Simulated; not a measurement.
# C (Fd-3m): Zn_C, q = +1

Wanted: the geometry of Zn_C at charge +1 in C (Fd-3m), and the states that it brings. We take a cell of 128 host atoms with 1 C taken out and 1 Zn put in.

Calculated with an electronic-structure code; plane-wave PAW DFT, PBEsol; relaxation and single points of a defect supercell at fixed charge in a uniform background.

**1. The structure**

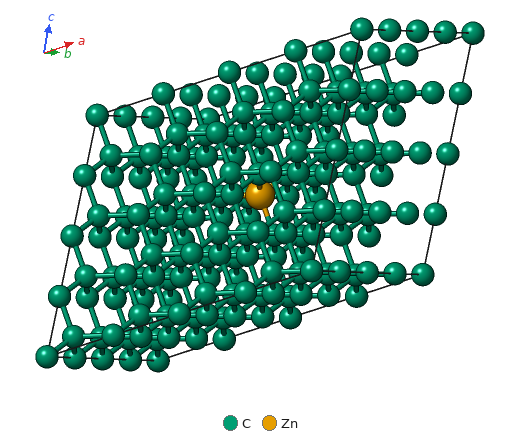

The cell as given, slightly off an axis (carbon teal, zinc orange). Bonds to atoms that aren't drawn are left out. Some periodic images of atoms are drawn too.

The cell holds 128 atoms: 127 C and 1 Zn. Its edges and angles: a = 10.052 Å, b = 10.052 Å, c = 10.052 Å, α = 60.0°, β = 60.0°, γ = 60.0°. It derives from C (space group Fd-3m). Nearest the centre at fractional (0.500, 0.500, 0.500): Zn85 at 0.00 Å, C86 at 1.54 Å, C54 at 1.54 Å, C78 at 1.54 Å, C84 at 1.54 Å, C53 at 2.51 Å, C55 at 2.51 Å, C83 at 2.51 Å. The cell carries charge +1.

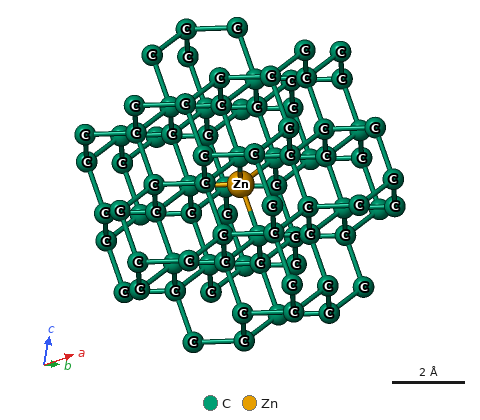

The atoms within 5 Å of the centre.

Screening for the image-charge correction: ε∞ = 5.87, ε0 = 5.87, from a response run on this crystal (DFPT, PBEsol) at that run's own cell.

The cell's shortest repeat is 10.1 Å.

The total moment is held at 1 μB.

**2. Geometry, PBEsol**

Each atom starts 0.05 Å or so off its site in a random direction: a symmetric start keeps its symmetry, and would miss off-centre moves and Jahn–Teller distortions. Forces are taken at one point at (¼, ¼, ¼). The cell holds 1 electron fewer than the neutral one, with a uniform background that keeps it neutral on the whole. The electron count is odd, so at least one spin is unpaired; this run locks the moment at 1 μB.

File qp1_M1.relax/input.yaml:

```yaml
crystal:
  lattice:
    - [0.0, 1.77688093, 1.77688093]
    - [1.77688093, 0.0, 1.77688093]
    - [1.77688093, 1.77688093, 0.0]
  atoms:
    - { symbol: C, position: [0.0, 0.0, 0.0] }
    - { symbol: C, position: [0.25, 0.25, 0.25] }
  supercell: [4, 4, 4]
  defects: [{ substitution: { at: 84, symbol: Zn } }]
total_charge: 1
basis:
  ecutwfc: 420
  xc_grid: 2
hamiltonian:
  xc: pbesol
  pseudopotentials: { kind: paw, paw: { folder: soft_1 }, xc_functional: pbe }
kpoints:
  mp_grid: { grid: [1, 1, 1], shift: [0.25, 0.25, 0.25] }
magnetization:
  spin_polarized: true
  initial_magnetization: 1
  spin_locking: { lock_magnetization: hard }
scf:
  occupations: { method: fixed }
  max_iter: 80
output:
  forces: true
  charged_corrections: { epsilon: 5.87, static_epsilon: 5.87 }
relax:
  f_tol: 0.02
  max_steps: 80
  random_displacement: { amplitude: 0.05, seed: 9099 }
checkpoint:
  write: "../qp1_M1.relax.run"
  compress: false
  write_wavefunctions: true
  write_every: 100000
```

Launch:

```sh
dft run input.yaml --threads 4 --pin off --max-ram 15073MiB --backend cpu --events-out ev --progress --plain --runs-dir out
```

Numbers of over 12 decimals in the logs are rounded to 6 here.

The program printed:

```text
[... repeated set-up lines and file paths are left out, and long positions are rounded to six places ...]
Engine: dft, aarch64-unknown-linux-gnu
Pseudopotentials: kind: paw
Pseudopotential: C, paw, valence charge 4, recommended cutoff 420 eV (normal), soft_1/C.paw
Pseudopotential: Zn, paw, valence charge 12, recommended cutoff 420 eV (normal), soft_1/Zn.paw
Functional definition: PBEsol
  exchange = pbesol_x
  correlation = pbesol_c
Crystal: 128 atoms, lattice volume = 718.100 Å³
Basis set: ecut = 420 eV, 14163 PW (Γ), exchange–correlation on 144×144×144 points (8 copies of the dense FFT grid, shifted against one another)
Bands: 388, of which v1, the nominal top of the filled ones, is band 260 counted from 1 (259 counted from 0)
Symmetry: 1 space group operations
k-points: 1
Non-local potential: C, projectors of the file, l = 0: 2, l = 1: 2, l = 2: 1
Non-local potential: Zn, projectors of the file, l = 0: 2, l = 1: 2, l = 2: 3, l = 3: 1
PAW form: soft (Blöchl's): semilocal exchange-correlation on the pseudo side does not see the compensation charge
PAW frozen core: C, regenerated for the run's functional, and the local potential with it (the file was generated under x = pbe(κ = 0.804, μ = 0.219515), c = pbe(β = 0.066725))
PAW frozen core: Zn, regenerated for the run's functional, and the local potential with it (the file was generated under x = pbe(κ = 0.804, μ = 0.219515), c = pbe(β = 0.066725))
PAW one-centre angular grid: C, 110 points (default); XC on 64 Gauss nodes
PAW one-centre angular grid: Zn, 590 points (default); XC on 64 Gauss nodes
Initial density: superposition of atomic densities (chi_scale 0.1, normalization cell, long waves kept (reshape's long-wave potential 0.37 eV rms))
Starting moments: Σ|m| = 1 μB on 128 of 128 sites
Initial wavefunctions: pseudopotential atomic-orbital guess
Functional: x = pbesol(κ = 0.804, μ = 0.123457), c = pbesol(β = 0.046)
SCF iter   1: F=—  HF=-34636.538875 eV  |F-HF|=—  |Δ(HF+E_count)|=         —  Δρ=7.22e-2 (↑7.22e-2 ↓7.14e-2)  dr2=1.29e2  dr2_m=8.44e-3  M=1.000 μB ∫|m|=1.001 μB  β_m=0.30  ethr=3.10e-3  ⟨swp⟩=6.0  Hψ=3038  notcnv=0  defer=250
preconditioner: auto → Resta (q_TF=auto, 2.585 Å⁻¹)  ε∞=4.3  [insulator: Δε(μ)=0.054 eV  Ē_g=17.259 eV  n_scr=180 (ndim 8)  ℏωp=31.6 eV  f_vac=0.000  ε∞_Penn≈4.3]
spin=Collinear: Resta preconditioning applied to the charge; magnetization (m = ρ↑ − ρ↓) channel mixes plain (no charge-response kernel on spin).
SCF iter   2: F=—  HF=-34614.944901 eV  |F-HF|=—  |Δ(HF+E_count)|=    2.16e1  Δρ=5.14e-2 (↑5.14e-2 ↓5.11e-2)  dr2=5.50e1  dr2_m=6.27e-2  M=1.000 μB ∫|m|=1.012 μB  β_m=0.58  ethr=3.10e-3  ⟨swp⟩=3.0  Hψ=1136  notcnv=0  defer=247
SCF iter   3: F=—  HF=-34598.367248 eV  |F-HF|=—  |Δ(HF+E_count)|=    1.66e1  Δρ=2.64e-2 (↑2.29e-2 ↓2.64e-2)  dr2=2.31e1  dr2_m=4.74e-2  M=1.000 μB ∫|m|=1.078 μB  β_m=0.51  ethr=3.10e-3  ⟨swp⟩=4.0  Hψ=1715  notcnv=0  defer=248
SCF iter   4: F=—  HF=-34593.977917 eV  |F-HF|=—  |Δ(HF+E_count)|=    4.39e0  Δρ=6.32e-3 (↑6.32e-3 ↓6.07e-3)  dr2=1.04e0  dr2_m=9.68e-3  M=1.000 μB ∫|m|=1.068 μB  β_m=0.55  ethr=3.10e-3  ⟨swp⟩=5.0  Hψ=1209  notcnv=0  defer=248
SCF iter   5: F=—  HF=-34594.043554 eV  |F-HF|=—  |Δ(HF+E_count)|=   6.56e-2  Δρ=3.82e-3 (↑3.82e-3 ↓3.60e-3)  dr2=4.47e-1  dr2_m=4.12e-3  M=1.000 μB ∫|m|=1.081 μB  β_m=0.49  ethr=2.00e-4  ⟨swp⟩=4.0  Hψ=1207  notcnv=0  defer=253
SCF iter   6: F=—  HF=-34594.012507 eV  |F-HF|=—  |Δ(HF+E_count)|=   3.10e-2  Δρ=2.18e-3 (↑2.18e-3 ↓1.99e-3)  dr2=1.31e-1  dr2_m=1.61e-3  M=1.000 μB ∫|m|=1.097 μB  β_m=0.59  ethr=8.61e-5  ⟨swp⟩=3.5  Hψ=810  notcnv=0  defer=253
SCF iter   7: F=—  HF=-34594.022108 eV  |F-HF|=—  |Δ(HF+E_count)|=   9.60e-3  Δρ=3.20e-3 (↑3.20e-3 ↓1.12e-3)  dr2=1.34e-1  dr2_m=1.31e-2  M=1.000 μB ∫|m|=1.097 μB  β_m=0.52  ethr=2.51e-5  ⟨swp⟩=4.5  Hψ=1112  notcnv=0  defer=253
SCF iter   8: F=—  HF=-34594.023669 eV  |F-HF|=—  |Δ(HF+E_count)|=   1.56e-3  Δρ=1.12e-3 (↑1.12e-3 ↓8.58e-4)  dr2=3.80e-2  dr2_m=4.13e-4  M=1.000 μB ∫|m|=1.092 μB  β_m=0.49  ethr=2.51e-5  ⟨swp⟩=3.5  Hψ=844  notcnv=0  defer=253
SCF iter   9: F=—  HF=-34594.021740 eV  |F-HF|=—  |Δ(HF+E_count)|=   1.93e-3  Δρ=6.88e-4 (↑6.88e-4 ↓2.92e-4)  dr2=2.81e-3  dr2_m=1.23e-3  M=1.000 μB ∫|m|=1.104 μB  β_m=0.74  ethr=7.32e-6  ⟨swp⟩=3.0  Hψ=671  notcnv=0  defer=253
SCF iter  10: F=—  HF=-34594.022522 eV  |F-HF|=—  |Δ(HF+E_count)|=   7.83e-4  Δρ=9.88e-4 (↑9.88e-4 ↓2.26e-4)  dr2=8.13e-3  dr2_m=2.09e-3  M=1.000 μB ∫|m|=1.134 μB  β_m=0.74  ethr=5.42e-7  ⟨swp⟩=3.0  Hψ=1047  notcnv=0  defer=253
SCF iter  11: F=—  HF=-34594.024301 eV  |F-HF|=—  |Δ(HF+E_count)|=   1.78e-3  Δρ=9.52e-4 (↑9.52e-4 ↓2.02e-4)  dr2=8.45e-3  dr2_m=1.59e-3  M=1.000 μB ∫|m|=1.203 μB  β_m=0.76  ethr=5.42e-7  ⟨swp⟩=4.0  Hψ=1119  notcnv=0  defer=252
SCF iter  12: F=—  HF=-34594.025440 eV  |F-HF|=—  |Δ(HF+E_count)|=   1.14e-3  Δρ=4.14e-4 (↑4.14e-4 ↓2.17e-4)  dr2=1.75e-3  dr2_m=4.27e-4  M=1.000 μB ∫|m|=1.318 μB  β_m=0.74  ethr=5.42e-7  ⟨swp⟩=4.0  Hψ=1329  notcnv=0  defer=253
SCF iter  13: F=—  HF=-34594.025529 eV  |F-HF|=—  |Δ(HF+E_count)|=   8.87e-5  Δρ=3.53e-4 (↑3.53e-4 ↓1.49e-4)  dr2=1.26e-3  dr2_m=2.51e-4  M=1.000 μB ∫|m|=1.474 μB  β_m=0.87  ethr=3.38e-7  ⟨swp⟩=4.0  Hψ=1462  notcnv=0  defer=253
SCF iter  14: F=—  HF=-34594.025795 eV  |F-HF|=—  |Δ(HF+E_count)|=   2.66e-4  Δρ=1.53e-4 (↑1.53e-4 ↓8.21e-5)  dr2=2.86e-4  dr2_m=3.91e-5  M=1.000 μB ∫|m|=1.419 μB  β_m=0.76  ethr=2.43e-7  ⟨swp⟩=3.5  Hψ=1070  notcnv=0  defer=253
SCF iter  15: F=—  HF=-34594.025763 eV  |F-HF|=—  |Δ(HF+E_count)|=   3.18e-5  Δρ=4.81e-5 (↑4.81e-5 ↓3.40e-5)  dr2=3.52e-5  dr2_m=4.76e-6  M=1.000 μB ∫|m|=1.386 μB  β_m=0.64  ethr=5.51e-8  ⟨swp⟩=4.0  Hψ=1383  notcnv=0  defer=253
SCF iter  16: F=—  HF=-34594.025766 eV  |F-HF|=—  |Δ(HF+E_count)|=   2.84e-6  Δρ=3.64e-5 (↑3.64e-5 ↓2.02e-5)  dr2=6.28e-6  dr2_m=4.36e-6  M=1.000 μB ∫|m|=1.391 μB  β_m=0.82  ethr=1.93e-9  ⟨swp⟩=3.0  Hψ=2407  notcnv=0
SCF iter  17: F=—  HF=-34594.025774 eV  |F-HF|=—  |Δ(HF+E_count)|=   7.86e-6  Δρ=4.13e-5 (↑4.13e-5 ↓1.44e-5)  dr2=2.15e-5  dr2_m=2.91e-6  M=1.000 μB ∫|m|=1.417 μB  β_m=0.83  ethr=1.21e-9  ⟨swp⟩=7.0  Hψ=2699  notcnv=0
SCF iter  18: F=—  HF=-34594.025774 eV  |F-HF|=—  |Δ(HF+E_count)|=   2.80e-7  Δρ=3.15e-5 (↑3.15e-5 ↓1.09e-5)  dr2=6.82e-6  dr2_m=2.34e-6  M=1.000 μB ∫|m|=1.415 μB  β_m=0.86  ethr=1.21e-9  ⟨swp⟩=3.0  Hψ=1995  notcnv=0
SCF iter  19: F=—  HF=-34594.025779 eV  |F-HF|=—  |Δ(HF+E_count)|=   4.73e-6  Δρ=1.05e-5 (↑1.05e-5 ↓2.69e-6)  dr2=9.11e-7  dr2_m=2.22e-7  M=1.000 μB ∫|m|=1.408 μB  β_m=0.81  ethr=1.21e-9  ⟨swp⟩=6.0  Hψ=2224  notcnv=0
[...]
relax step   5: F+E_penalty+E_count = -34608.41808563 eV  Δ(F+E_penalty+E_count) = +7.472e-3 eV  max|allowed force component| = 5.878e-1 eV/Å  Δτ_max = 0.0491 Å  (7 SCF iters, dr2 threshold 1.86e-5 eV, rejected (line search))
relax step   6: F+E_penalty+E_count = -34608.46421013 eV  Δ(F+E_penalty+E_count) = -3.865e-2 eV  max|allowed force component| = 7.146e-2 eV/Å  Δτ_max = 0.0240 Å  (10 SCF iters, accepted)
relax step   7: F+E_penalty+E_count = -34608.46499789 eV  Δ(F+E_penalty+E_count) = -7.878e-4 eV  max|allowed force component| = 3.030e-2 eV/Å  Δτ_max = 0.0031 Å  (8 SCF iters, accepted)
SCF iter   1: F=—  HF=-34608.465945 eV  |F-HF|=—  |Δ(HF+E_count)|=         —  Δρ=1.25e-4 (↑1.25e-4 ↓9.91e-5)  dr2=3.53e-4  dr2_m=2.19e-5  M=1.000 μB ∫|m|=1.908 μB  β_m=0.30  ethr=2.36e-7  ⟨swp⟩=5.0  Hψ=1472  notcnv=0  defer=253
SCF iter   2: F=—  HF=-34608.465902 eV  |F-HF|=—  |Δ(HF+E_count)|=   4.27e-5  Δρ=6.37e-5 (↑6.37e-5 ↓4.79e-5)  dr2=4.94e-5  dr2_m=4.98e-6  M=1.000 μB ∫|m|=1.910 μB  β_m=0.38  ethr=6.80e-8  ⟨swp⟩=2.0  Hψ=815  notcnv=0  defer=242
SCF iter   3: F=—  HF=-34608.465181 eV  |F-HF|=—  |Δ(HF+E_count)|=   7.21e-4  Δρ=2.88e-5 (↑2.88e-5 ↓2.69e-5)  dr2=9.34e-6  dr2_m=1.46e-6  M=1.000 μB ∫|m|=1.910 μB  β_m=0.52  ethr=9.52e-9  ⟨swp⟩=3.0  Hψ=1085  notcnv=0  defer=242
SCF iter   4: F=—  HF=-34608.465179 eV  |F-HF|=—  |Δ(HF+E_count)|=   1.32e-6  Δρ=9.91e-6 (↑9.91e-6 ↓7.66e-6)  dr2=1.19e-6  dr2_m=2.10e-7  M=1.000 μB ∫|m|=1.910 μB  β_m=0.50  ethr=1.80e-9  ⟨swp⟩=2.5  Hψ=958  notcnv=0  defer=242
iter 5 did not close the SCF: its close was put off for a magnetic moment that had not settled (scf_convergence_deferred on its scf_iter line)
SCF iter   5: F=-34608.465179 eV  HF=-34608.465179 eV  |F-HF|=1.49e-8  |Δ(HF+E_count)|=   1.71e-8  Δρ=3.29e-6 (↑3.29e-6 ↓3.08e-6)  dr2=6.14e-8  dr2_m=4.78e-8  M=1.000 μB ∫|m|=1.910 μB  β_m=0.69  ethr=1.93e-11  ⟨swp⟩=3.0  Hψ=2494  notcnv=0
iter 6 did not close the SCF: its close was put off for a magnetic moment that had not settled (scf_convergence_deferred on its scf_iter line)
SCF iter   6: F=-34608.465179 eV  HF=-34608.465179 eV  |F-HF|=1.50e-8  |Δ(HF+E_count)|=   5.71e-8  Δρ=1.85e-6 (↑1.85e-6 ↓9.69e-7)  dr2=2.51e-8  dr2_m=9.36e-9  M=1.000 μB ∫|m|=1.910 μB  β_m=0.77  ethr=1.18e-11  ⟨swp⟩=2.0  Hψ=2152  notcnv=0
iter 7 did not close the SCF: its close was put off for a magnetic moment that had not settled (scf_convergence_deferred on its scf_iter line)
SCF iter   7: F=-34608.465179 eV  HF=-34608.465179 eV  |F-HF|=1.34e-8  |Δ(HF+E_count)|=   7.75e-9  Δρ=8.88e-7 (↑8.88e-7 ↓8.39e-7)  dr2=1.10e-8  dr2_m=1.05e-9  M=1.000 μB ∫|m|=1.910 μB  β_m=0.64  ethr=4.84e-12  ⟨swp⟩=2.0  Hψ=1932  notcnv=0
SCF iter   8: F=-34608.465179 eV  HF=-34608.465179 eV  |F-HF|=2.47e-10  |Δ(HF+E_count)|=   2.38e-9  Δρ=2.45e-7 (↑2.45e-7 ↓2.29e-7)  dr2=3.66e-10  dr2_m=2.38e-10  M=1.000 μB ∫|m|=1.910 μB  ethr=2.12e-12  ⟨swp⟩=2.0  Hψ=1739  notcnv=0
SCF 8 converged in 8 iterations: F = -34608.465179 eV  dr2 = 3.66e-10
relax step   8: F+E_penalty+E_count = -34608.46517923 eV  Δ(F+E_penalty+E_count) = -1.813e-4 eV  max|allowed force component| = 1.814e-2 eV/Å  Δτ_max = 0.0019 Å  (8 SCF iters, accepted)
NSCF: frozen V_eff on 1 k-points
the band table was solved once a step of the walk had ended and its energy, with any forces and stress, was formed, with the checks that follow a solve (3575 applications of the Hamiltonian). They found nothing against the state; [...]
SCF converged after 8 iterations
Stability checked in part: among states of this total moment the steps that led to this state did not find it unstable. No probe was made; neither looks for a lower state of another moment (fixed_total_moment; see scf.lower_state_search)
Magnetization: 1.0000 μB (260.0000 up, 259.0000 down)
Absolute magnetization: 1.9444 μB (∫|ρ↑−ρ↓|, with the PAW one-centre terms)
Spin contamination: 0.4482 ħ² per cell (⟨S²⟩ above its minimum at these occupations)
Per-site moments (μB) at R_I (Å): [(-2.324560287216256e-5, 0.634123), (0.000564207, 0.634082), (-6.393962978283061e-5, 0.633746), [... 125 left out ...]
Free energy (F): -34608.465179 eV
Harris-Foulkes:  -34608.465179 eV  (|F-HF|=2.47e-10)
Internal energy: -34608.465179 eV  (E = F + TS)
E sigma→0 (E₀):  -34608.465179 eV
Fermi energy:    14.173465 (↑ 14.145330, ↓ 14.173465) eV
--- Per-component energies (eV) ---
  E_band       = 2396.448832
  E_kinetic    = 11601.757891
  E_local      = -8808.037266  (includes V_loc(G=0)·N_el)
  E_nonlocal   = 3735.694183
  E_hartree    = 2397.399845
  E_xc         = -6104.414828
  E_vxc        = -7517.677462  (∫ρ·V_xc dr)
  E_paw        = -14061.434479  (= ΣΔE_a)
  E_vpaw       = -1410.091225  (= ΣTr[D̂ρ^β])
  E_aug_tail   = 0.002335  (compensation charges beyond the density's cutoff)
  E_ewald      = -23372.909977
  E_core_change = 3.477118  (= ΣΔE_core)
  E_smearing   = -0.000000  (= −TS)
  E_closure    = -0.000000  (closes the sum)
  E_deformation_potential = 21.965162  (in the stress; not in F)
  Σ components = -34608.465179   (vs F -34608.465179, Δ=0.00e0)
--- Forces (eV/Å), atoms counted from 1 ---
  atom   1  C      0.00043385    -0.00029259    -0.00016639
  atom   2  C     -0.00091147    -0.00038052    -0.00026274
  [... 50 atoms left out ...]
  atom  53  C      0.00472221    -0.00557435    -0.00584414
  atom  54  C     -0.00010890    -0.00095979     0.00412328
  atom  55  C      0.00605039    -0.00226622    -0.00426685
  [... 5 atoms left out ...]
  atom  61  C      0.00556864    -0.00396286    -0.00554660
  [... 16 atoms left out ...]
  atom  78  C     -0.00806605     0.00445055     0.01813497
  atom  79  C      0.00603639    -0.00620406     0.00706593
  [... 4 atoms left out ...]
  atom  84  C     -0.01208568     0.00329763    -0.00161539
  atom  85  Zn     0.00262470     0.00005819    -0.00682048
  atom  86  C     -0.00774440     0.01085719    -0.00165833
  atom  87  C      0.00246967     0.00227968     0.00388057
  [... 41 atoms left out ...]
  max |Σ_I F_I| component: 7.91e-6 eV/Å
--- Charged-cell corrections in eV (Makov–Payne, q = +1.000 e, ε = 5.870) ---
  F (periodic)     = -34608.465179  (uncorrected; the corrections below are reported, never added to it)
  E_corr1          = +0.395605  (monopole, q²α_M/2εL)
  F Makov-Payne    = -34608.069574  (F + E_corr1; no measured alignment; for a localised charge, not one spread in a band: unchecked)
  no potential alignment in this run, which stands beside a crystal: run the host's input off dft write-host-input, and read the two finished runs by dft place-levels (neither reads a slab, a wire or a sheet, whose cell leaves a vacuum)
--- Band table (eV) ---
  k-point 0 ↑: bands = ["-7.9350", "-7.0662", "-6.5502", "-6.5470", [... 380 left out ...] "24.5780", "24.5964", "24.6099", "24.6339"]
  k-point 0 ↓: bands = ["-7.9250", "-7.0570", "-6.5467", "-6.5258", [... 380 left out ...] "24.6076", "24.6116", "24.6152", "24.6419"]
--- Relaxed structure (8 steps of the walk, 7 accepted, 0 SCFs on fresh bases) ---
  F+E_penalty+E_count = -34608.46517923 eV   max|allowed force component| = 1.814e-2 eV/Å
  atoms:
    - { symbol: C, position: [-0.000402, 0.000207, 1.3419397070364261e-5] }
    - { symbol: C, position: [0.062189, 0.062534, 0.062616] }
    [... 50 atoms left out ...]
    - { symbol: C, position: [0.246303, 0.500042, 0.501085] }
    - { symbol: C, position: [0.280170, 0.571374, 0.574532] }
    - { symbol: C, position: [0.245413, 0.500669, 0.753606] }
    [... 5 atoms left out ...]
    - { symbol: C, position: [0.247990, 0.751805, 0.500752] }
    [... 16 atoms left out ...]
    - { symbol: C, position: [0.570784, 0.278941, 0.571487] }
    - { symbol: C, position: [0.498981, 0.248277, 0.751570] }
    [... 4 atoms left out ...]
    - { symbol: C, position: [0.574063, 0.571563, 0.280539] }
    - { symbol: Zn, position: [0.502062, 0.499462, 0.502321] }
    - { symbol: C, position: [0.571528, 0.576413, 0.571922] }
    - { symbol: C, position: [0.500335, 0.502464, 0.752713] }
    [... 41 atoms left out ...]
```

Elapsed: 6.4 min, on 4 threads of Arm Neoverse V1, shared host; peak memory 3.3 GiB; 25 min of CPU time.

The steps of the relaxation:

```
step  energy less that of the first step (eV)  largest force component (eV/Å)
   1                                   0.0000                         12.5008
   2                                 -11.1280                          5.5845
   3                                 -14.0955                          3.3504
   4                                 -14.3998                          0.5458
   5                                 -14.3923                          0.5878
   6                                 -14.4384                          0.0715
   7                                 -14.4392                          0.0303
   8                                 -14.4394                          0.0181
```

Relaxation step 5 was tried and not accepted.

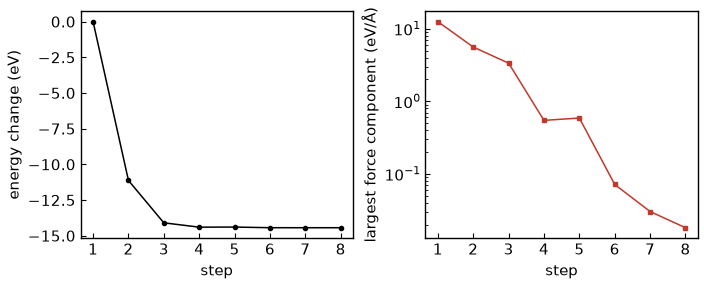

Energy and largest force along the relaxation.

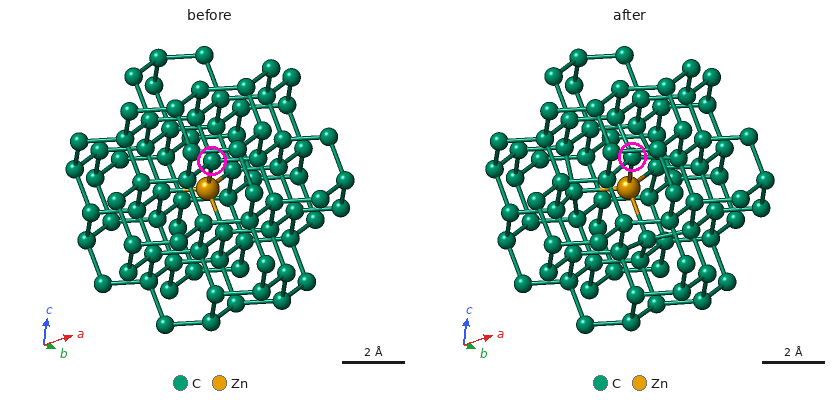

Before and after: the atoms that start within 5 Å of the centre. C78, which moves most, is ringed if it is among them.

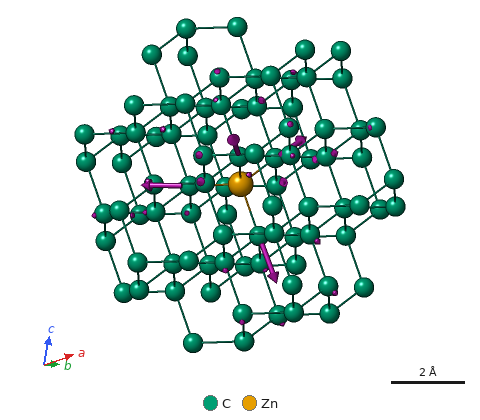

Displacements in the relaxation from the typed sites near the centre, exaggerated, the mean shift taken out; the longest in the cell stands for 0.28 Å.

The atoms that moved most (Å, from the sites as typed, ahead of the random displacement, the mean shift of all atoms taken out):

| atom | dx | dy | dz | length |
| --- | --- | --- | --- | --- |
| C78 | -0.177 | 0.124 | -0.179 | 0.280 |
| C86 | 0.164 | 0.133 | 0.164 | 0.267 |
| C84 | -0.165 | -0.143 | 0.147 | 0.264 |
| C54 | 0.146 | -0.143 | -0.166 | 0.263 |
| C93 | 0.044 | 0.022 | 0.045 | 0.067 |
| C77 | -0.039 | 0.006 | -0.040 | 0.056 |
| C117 | 0.021 | 0.023 | 0.035 | 0.047 |
| C87 | 0.035 | 0.023 | 0.021 | 0.047 |

The largest force component ends at 0.0181 eV/Å, within the tolerance of 0.02 eV/Å. The energy fell by 14.44 eV, counted from the randomly displaced start.

Neighbours of Zn85 at the end:

```
atom  distance (Å)
 C86         1.773
 C78         1.812
 C84         1.820
 C54         1.821
C109         2.513
 C79         2.515
C117         2.523
 C87         2.523
 C61         2.545
 C91         2.546
C115         2.552
 C55         2.553
 C93         2.560
 C83         2.573
 C53         2.574
```

(Continued in part 2 of 2.)

[Logs are printed without paths, hosts, clocks, repeated set-up lines and the standing remarks that a program may print on its own settings, such as how far it seeks lower states.]

[Hosts, paths, dates, database ids (printed as entryN), source tags and the programs' standing remarks are cut or masked in the printed files.]

[A defect's name tells the site on which it was built; relaxed atoms can leave that site.]

[For some hosts the program warned that the k-mesh of the response run may be too coarse for force constants and the static dielectric constant; such warnings are not shown here.]
